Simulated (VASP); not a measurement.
# Band structure of Sr₂TaGaO₆, by element

Sr₂TaGaO₆ in the tetragonal space group I4/m; a = 5.575 Å and c = 7.895 Å. Calculated in VASP with the TB-mBJ functional (4 × 4 × 4 k-points). The size of the dots shows how much of each state lies on each element, as shares of the weight projected on atoms.

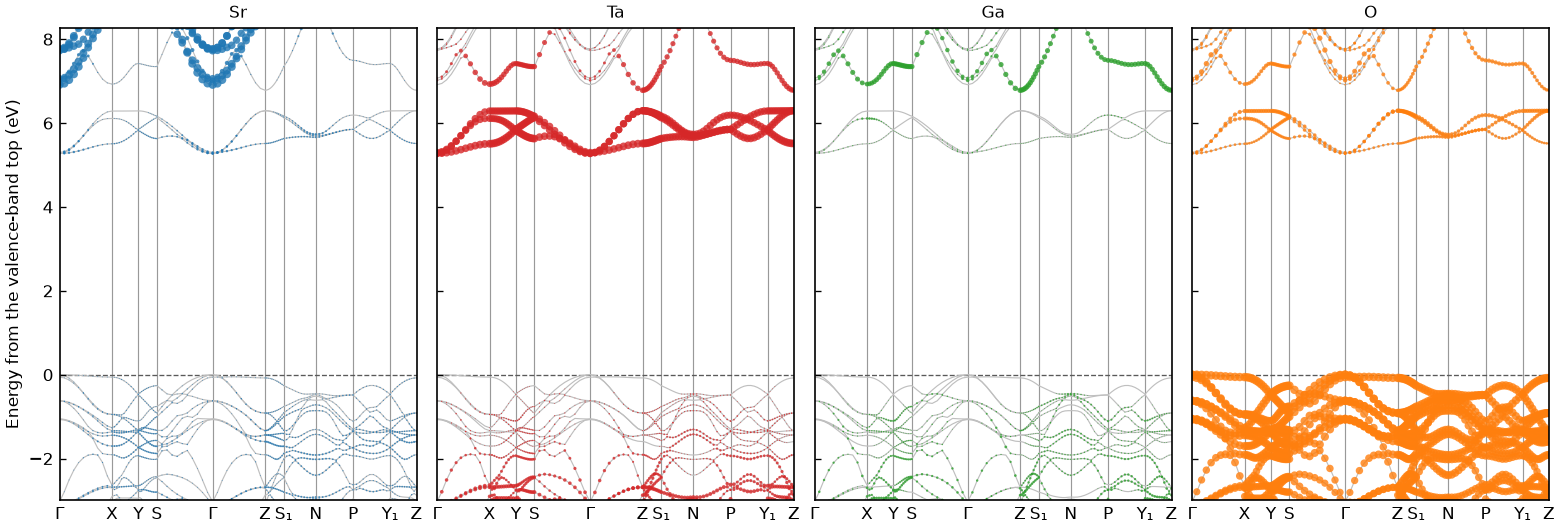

At the valence-band top, at Γ, nearly all of the weight lies on O. At the conduction-band bottom, at Γ, 76 % of the weight lies on Ta, 13 % on O, 9 % on Sr and 2 % on Ga. Both band edges lie at Γ on this path. The gap is 5.28 eV and direct on this path, to within 0.01 eV. Spin–orbit coupling is left out; with Ta in the crystal it would split and shift some of these bands, gaps included.

Cost of the run (VASP, SCF and bands, TB-mBJ, Sr2TaGaO6, 10 atoms, k-mesh 4×4×4, cutoff 520 eV): 3.1 min of wall time on 8 MPI ranks of Intel Xeon 6975P-C (Granite Rapids), shared host.
